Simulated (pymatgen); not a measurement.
# From powder lines to a crystal structure

A compound of sodium and fluorine in the ratio 1 : 1, with a density of 2.79 g/cm³, gives this powder pattern with Cu Kα radiation (1.5418 Å). What is its structure?

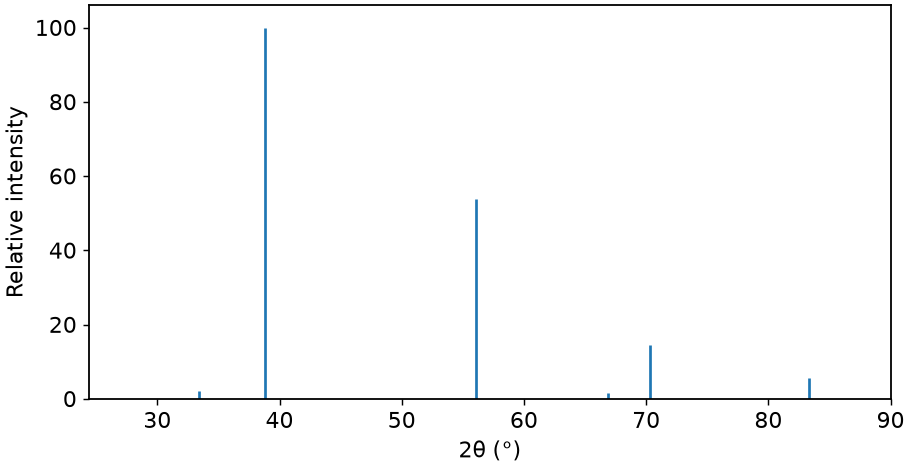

## Solution

1. With Cu Kα radiation (1.5418 Å) the first six lines stand at 2θ = 33.45°, 38.82°, 56.06°, 66.88°, 70.28° and 83.30°. Their sin² θ stand to each other as 3, 4, 8, 11, 12 and 16, sums of three squares. Only lines with all indices odd or all even occur, so the lattice is face-centred cubic, with a = 4.640 Å.
2. A formula unit weighs 42.0 g/mol. With the density of 2.79 g/cm³ the cell holds ρa³N_A/M = 4.00 of them, so four.
3. Four sodium atoms on a face-centred lattice leave two likely places for the four fluorine atoms: halfway along the edges (rock salt) or at a quarter of the cell's diagonals (zinc blende). In rock salt the two kinds scatter in phase for (200) and in opposite phase for (111); in zinc blende it is (200) that they weaken. Counting electrons, (200) should have about 54 times the intensity of (111) in rock salt and 0.01 times in zinc blende. The pattern shows 45.0, so it is rock salt.

NaF has the rock salt structure, space group Fm3̄m, a = 4.640 Å. Each atom has six neighbours of the other kind at a/2 = 2.32 Å. (The pattern is a simulation.)

Measured cost: 2.6 s on 1 thread of Arm Neoverse N1, shared host (pymatgen, X-ray powder pattern, NaF).
